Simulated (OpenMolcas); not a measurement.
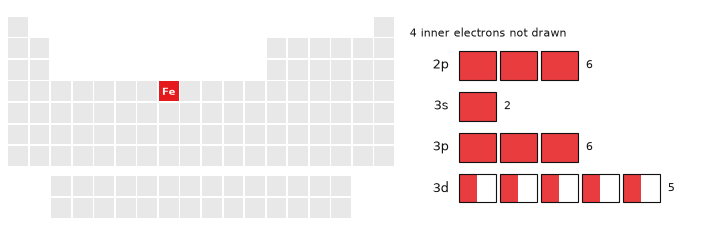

Left, the place of iron in the periodic table; right, the outer shells of the leading configuration of the lowest level: a box for each of the 2l + 1 orbitals, shaded by the share of the shell that is filled, with the electron count at the right.

**Multiconfigurational calculation: Fe³⁺ (part 1 of 2)**

- system: Fe³⁺, among 6 point charges of −2 e at 2.09 Å, octahedron (Oh), whose field is part of the energies.
- method: state-averaged CASSCF, active space 5 electrons in the shell 3d, basis ANO-RCC-VDZP, DKH2 scalar Hamiltonian, spin-orbit coupling by RASSI with atomic mean-field integrals (OpenMolcas)

## Key numbers

- outcome: converged
- energy of the lowest spin-free term: −1278.59437 hartree
- energy of the lowest spin-orbit level: −1278.59451 hartree
- largest spread among components of a term: 0.0 cm⁻¹
- hardware: 1 CPU thread, shared host
- wall time: 21 s

## Remarks

Without dynamic correlation the splittings between terms come out too large, often by 20 to 50 %. To bear in mind: point charges lack covalency, field too small at true ligand charges; small active space favours high spin, ground spin may be wrong.

## The input
```
&GATEWAY
Coord
1

Fe 0.0 0.0 0.0
Basis=ANO-RCC-VDZP
Group=XYZ
NoMove
AngMom=0.0 0.0 0.0
AMFI
XField
3 Angstrom 0
2.090000 0.000000 0.000000 -2.000000
0.000000 2.090000 0.000000 -2.000000
0.000000 0.000000 2.090000 -2.000000
&SEWARD
&RASSCF
FileOrb=start.orb
Symmetry=1
Spin=6
nActEl=5 0 0
Inactive=3 6
Ras2=5 0
CIRoot=1 1 1
SDav=1
CIMx=300
Iter=120 100
PrWF=0.3
OrbListing=Nothing
MaxOrb=0
>>> COPY $Project.JobIph JOB001
&RASSCF
FileOrb=start.orb
Symmetry=1
Spin=4
nActEl=5 0 0
Inactive=3 6
Ras2=5 0
CIRoot=24 24 1
SDav=24
CIMx=300
Iter=120 100
PrWF=0.3
OrbListing=Nothing
MaxOrb=0
>>> COPY $Project.JobIph JOB002
&RASSCF
FileOrb=start.orb
Symmetry=1
Spin=2
nActEl=5 0 0
Inactive=3 6
Ras2=5 0
CIRoot=75 75 1
SDav=75
CIMx=300
Iter=120 100
PrWF=0.3
OrbListing=Nothing
MaxOrb=0
>>> COPY $Project.JobIph JOB003
&RASSI
NrOfJobIphs=3 1 24 75
1
1 2 3 4 5 6 7 8 9 10 11 12 13 14 15 16 17 18 19 20 21 22 23 24
1 2 3 4 5 6 7 8 9 10 11 12 13 14 15 16 17 18 19 20 21 22 23 24 25 26 27
28 29 30 31 32 33 34 35 36 37 38 39 40 41 42 43 44 45 46 47 48 49 50 51
52 53 54 55 56 57 58 59 60 61 62 63 64 65 66 67 68 69 70 71 72 73 74 75
IphNames
JOB001
JOB002
JOB003
EJob
SpinOrbit
DIPRint=1.0
SOCoupling=1000.0
Subsets=2
Property=9
'ANGMOM' 1 'ANGMOM' 2 'ANGMOM' 3 'MLTPL  1' 1 'MLTPL  1' 2 'MLTPL  1' 3
'AMFI' 1 'AMFI' 2 'AMFI' 3
SOProperty=3
'ANGMOM' 1 'ANGMOM' 2 'ANGMOM' 3
```

The file start.orb holds starting orbitals from an earlier step. A driver script formed the levels outside the program, from RASSI's spin-orbit matrix and the active-space energies, averaged over the components of each term or state.

Launched with:
```bash
OMP_NUM_THREADS=1 MOLCAS_MEM=1689 MOLCAS_PROJECT=a pymolcas a.inp > a.log  # once for each step of the input, in one work folder
```

## Log (extracts)
```
--- SEWARD ---
Basis set label: FE.ANO-RCC...5S4P2D1F.

      Electronic valence basis set:
      ------------------
      Associated Effective Charge  26.000000 au
      Associated Actual Charge     26.000000 au
      Nuclear Model: Point charge

      Shell  nPrim  nBasis  Cartesian Spherical Contaminant
         s      21       5        X
         p      15       4        X
         d      10       2                 X
         f       6       1                 X
                  Relativistic Douglas-Kroll-Hess integrals:
                    - DKH order of Hamiltonian: 2
                    - DKH order of Properties : 0
                  Atomic mean-field integrals
--- RASSCF ---
Wave function specifications:
      -----------------------------

      Number of closed shell electrons          18
      Number of electrons in active shells       5
      Max number of holes in RAS1 space          0
      Max nr of electrons in RAS3 space          0
      Number of inactive orbitals                9
      Number of active orbitals                  5
      Number of secondary orbitals              20
      Spin quantum number                      2.5
      State symmetry                             1
Orbital specifications:
      -----------------------

      Symmetry species                           1   2
                                                ag  au
      Frozen orbitals                            0   0
      Inactive orbitals                          3   6
      Active orbitals                            5   0
      RAS1 orbitals                              0   0
      RAS2 orbitals                              5   0
      RAS3 orbitals                              0   0
      Secondary orbitals                         7  13
      Deleted orbitals                           0   0
      Number of basis functions                 15  19
      Number of CSFs                             1
      Number of root(s) required                 1
      Iter CI   SX   CI       RASSCF       Energy    max ROT     max BLB   max BLB  Level Ln srch  Step   QN
          iter iter root      energy       change     param      element    value   shift minimum  type update
 Nr of preliminary CI iterations:   1
      Total energies have been shifted. Add                -1000.00 au
        1   1    5    1  -278.31123380    0.00E+00  -1.88E-01*   6  13 1  3.82E-01*  0.05   0.00    SX    NO
        2   1    5    1  -278.56103716   -2.50E-01*  4.96E-02    6  12 2  2.73E-01*  0.42   0.00    SX    NO
        3   1    5    1  -278.59051489   -2.95E-02*  2.24E-02    6  12 2 -6.13E-02*  0.28   0.00    SX    NO
        4   1    5    1  -278.59366761   -3.15E-03* -8.81E-03    5  11 2  3.36E-02*  0.33   0.00    SX    NO
        5   1    5    1  -278.59425630   -5.89E-04* -2.64E-03    6  12 2 -1.25E-02*  0.31   0.71    QN   YES
        6   1    3    1  -278.59437377   -1.17E-04* -5.70E-05    8  15 1  1.10E-04*  0.32   1.01    QN   YES
        7   1    3    1  -278.59437380   -3.21E-08* -1.12E-05    6  12 2  3.60E-05   0.32   1.22    QN   YES
        8   1    2    1  -278.59437380   -1.35E-09   1.55E-07    5  11 2  9.08E-07   0.32   1.01    QN   YES
      Convergence after  8 iterations
        9   1    2    1  -278.59437380    4.55E-13   1.55E-07    8  15 1 -7.87E-08   0.32   1.01    QN   YES
      Natural orbitals and occupation numbers for root  1
      sym 1:   1.000000   1.000000   1.000000   1.000000   1.000000
::    RASSCF root number  1 Total energy:  -1278.59437380
--- RASSCF ---
Wave function specifications:
      -----------------------------

      Number of closed shell electrons          18
      Number of electrons in active shells       5
      Max number of holes in RAS1 space          0
      Max nr of electrons in RAS3 space          0
      Number of inactive orbitals                9
      Number of active orbitals                  5
      Number of secondary orbitals              20
      Spin quantum number                      1.5
      State symmetry                             1
Orbital specifications:
      -----------------------

      Symmetry species                           1   2
                                                ag  au
      Frozen orbitals                            0   0
      Inactive orbitals                          3   6
      Active orbitals                            5   0
      RAS1 orbitals                              0   0
      RAS2 orbitals                              5   0
      RAS3 orbitals                              0   0
      Secondary orbitals                         7  13
      Deleted orbitals                           0   0
      Number of basis functions                 15  19
      Number of CSFs                            24
      Number of root(s) required                24
      Iter CI   SX   CI       RASSCF       Energy    max ROT     max BLB   max BLB  Level Ln srch  Step   QN
          iter iter root      energy       change     param      element    value   shift minimum  type update
 Nr of preliminary CI iterations:   1
      Total energies have been shifted. Add                -1000.00 au
        1   1    3    0  -278.37748129    0.00E+00   1.48E-02    8  15 1 -2.37E-02*  0.31   0.00    SX    NO
        2   1    5    0  -278.37883395   -1.35E-03* -2.88E-03    6  10 2 -2.07E-02*  0.29   0.00    SX    NO
        3   1    4    0  -278.37897722   -1.43E-04* -2.03E-03    6  10 2  4.54E-03*  0.30   0.00    SX    NO
        4   1    4    0  -278.37899959   -2.24E-05*  6.98E-04    6  10 2 -2.88E-03*  0.29   0.00    SX    NO
        5   1    4    0  -278.37900352   -3.93E-06*  2.39E-04    6  10 2  1.05E-03*  0.30   0.70    QN   YES
        6   1    3    0  -278.37900441   -8.93E-07* -7.52E-06    6  10 2 -2.50E-05   0.30   1.01    QN   YES
        7   1    3    0  -278.37900441   -8.28E-10   1.82E-06    6  10 2 -6.42E-06   0.30   1.26    QN   YES
      Convergence after  7 iterations
        8   1    3    0  -278.37900441   -3.75E-11   1.82E-06    8  15 1  6.67E-08   0.30   1.26    QN   YES
      Natural orbitals and occupation numbers for root  1
      sym 1:   1.517146   1.018305   0.470715   1.110837   0.882996
      Natural orbitals and occupation numbers for root  2
      sym 1:   1.030716   1.599531   1.012298   0.959447   0.398007
      Natural orbitals and occupation numbers for root  3
      sym 1:   1.493271   1.142893   0.497333   1.010734   0.855769
::    RASSCF root number  1 Total energy:  -1278.42863836
::    RASSCF root number  2 Total energy:  -1278.42863836
::    RASSCF root number  3 Total energy:  -1278.42863836
::    RASSCF root number  4 Total energy:  -1278.42535263
::    RASSCF root number  5 Total energy:  -1278.42535263
::    RASSCF root number  6 Total energy:  -1278.42535263
::    RASSCF root number  7 Total energy:  -1278.42431091
::    RASSCF root number  8 Total energy:  -1278.42431091
::    RASSCF root number  9 Total energy:  -1278.42387883
::    RASSCF root number 10 Total energy:  -1278.39371681
::    RASSCF root number 11 Total energy:  -1278.39371681
::    RASSCF root number 12 Total energy:  -1278.39371681
::    RASSCF root number 13 Total energy:  -1278.38470668
::    RASSCF root number 14 Total energy:  -1278.38470668
::    RASSCF root number 15 Total energy:  -1278.38470668
::    RASSCF root number 16 Total energy:  -1278.38243650
::    RASSCF root number 17 Total energy:  -1278.38243650
::    RASSCF root number 18 Total energy:  -1278.31114641
::    RASSCF root number 19 Total energy:  -1278.31114641
::    RASSCF root number 20 Total energy:  -1278.31114641
::    RASSCF root number 21 Total energy:  -1278.30722508
::    RASSCF root number 22 Total energy:  -1278.30722508
::    RASSCF root number 23 Total energy:  -1278.30722508
::    RASSCF root number 24 Total energy:  -1278.30637432
--- RASSCF ---
Wave function specifications:
      -----------------------------

      Number of closed shell electrons          18
      Number of electrons in active shells       5
      Max number of holes in RAS1 space          0
      Max nr of electrons in RAS3 space          0
      Number of inactive orbitals                9
      Number of active orbitals                  5
      Number of secondary orbitals              20
      Spin quantum number                      0.5
      State symmetry                             1
Orbital specifications:
      -----------------------

      Symmetry species                           1   2
                                                ag  au
      Frozen orbitals                            0   0
      Inactive orbitals                          3   6
      Active orbitals                            5   0
      RAS1 orbitals                              0   0
      RAS2 orbitals                              5   0
      RAS3 orbitals                              0   0
      Secondary orbitals                         7  13
      Deleted orbitals                           0   0
      Number of basis functions                 15  19
      Number of CSFs                            75
      Number of root(s) required                75
      Iter CI   SX   CI       RASSCF       Energy    max ROT     max BLB   max BLB  Level Ln srch  Step   QN
          iter iter root      energy       change     param      element    value   shift minimum  type update
 Nr of preliminary CI iterations:   1
      Total energies have been shifted. Add                -1000.00 au
        1   1    3    0  -278.25070077    0.00E+00  -8.83E-03    4  11 1 -1.40E-02*  0.29   0.00    SX    NO
        2   1    5    0  -278.25118890   -4.88E-04*  1.87E-03    6  10 2 -1.27E-02*  0.28   0.00    SX    NO
        3   1    4    0  -278.25124364   -5.47E-05*  1.28E-03    6  10 2  3.00E-03*  0.28   0.00    SX    NO
        4   1    4    0  -278.25125272   -9.08E-06* -4.68E-04    6  10 2 -1.88E-03*  0.28   0.00    SX    NO
        5   1    4    0  -278.25125442   -1.70E-06*  1.59E-04    6  10 2  7.19E-04*  0.28   0.69    QN   YES
        6   1    3    0  -278.25125483   -4.12E-07*  3.98E-06    6  10 2 -1.50E-05   0.28   1.00    QN   YES
        7   1    3    0  -278.25125483   -2.74E-10   9.66E-07    6  10 2 -3.72E-06   0.28   1.26    QN   YES
      Convergence after  7 iterations
        8   1    3    0  -278.25125483   -1.30E-11   9.66E-07    6  13 1  1.94E-08   0.28   1.26    QN   YES
      Natural orbitals and occupation numbers for root  1
      sym 1:   1.413448   1.056753   1.407696   0.522240   0.599863
      Natural orbitals and occupation numbers for root  2
      sym 1:   1.061067   1.409972   1.404486   0.603091   0.521384
      Natural orbitals and occupation numbers for root  3
      sym 1:   1.400208   1.403554   1.067965   0.608251   0.520022
::    RASSCF root number  1 Total energy:  -1278.35740237
::    RASSCF root number  2 Total energy:  -1278.35740237
::    RASSCF root number  3 Total energy:  -1278.35740237
::    RASSCF root number  4 Total energy:  -1278.35583417
::    RASSCF root number  5 Total energy:  -1278.35461726
::    RASSCF root number  6 Total energy:  -1278.35461726
::    RASSCF root number  7 Total energy:  -1278.35461726
::    RASSCF root number  8 Total energy:  -1278.35431943
::    RASSCF root number  9 Total energy:  -1278.35431943
::    RASSCF root number 10 Total energy:  -1278.35431943
::    RASSCF root number 11 Total energy:  -1278.35352568
::    RASSCF root number 12 Total energy:  -1278.35352568
::    RASSCF root number 13 Total energy:  -1278.35186747
::    RASSCF root number 14 Total energy:  -1278.32863870
::    RASSCF root number 15 Total energy:  -1278.32863870
::    RASSCF root number 16 Total energy:  -1278.32863870
::    RASSCF root number 17 Total energy:  -1278.32258951
::    RASSCF root number 18 Total energy:  -1278.32258951
::    RASSCF root number 19 Total energy:  -1278.31528107
::    RASSCF root number 20 Total energy:  -1278.31528107
::    RASSCF root number 21 Total energy:  -1278.31528107
::    RASSCF root number 22 Total energy:  -1278.31261289
::    RASSCF root number 23 Total energy:  -1278.30968150
::    RASSCF root number 24 Total energy:  -1278.30968150
::    RASSCF root number 25 Total energy:  -1278.30968150
::    RASSCF root number 26 Total energy:  -1278.29891034
::    RASSCF root number 27 Total energy:  -1278.29891034
::    RASSCF root number 28 Total energy:  -1278.29891034
::    RASSCF root number 29 Total energy:  -1278.29702059
::    RASSCF root number 30 Total energy:  -1278.29702059
```

(Continued in part 2.)
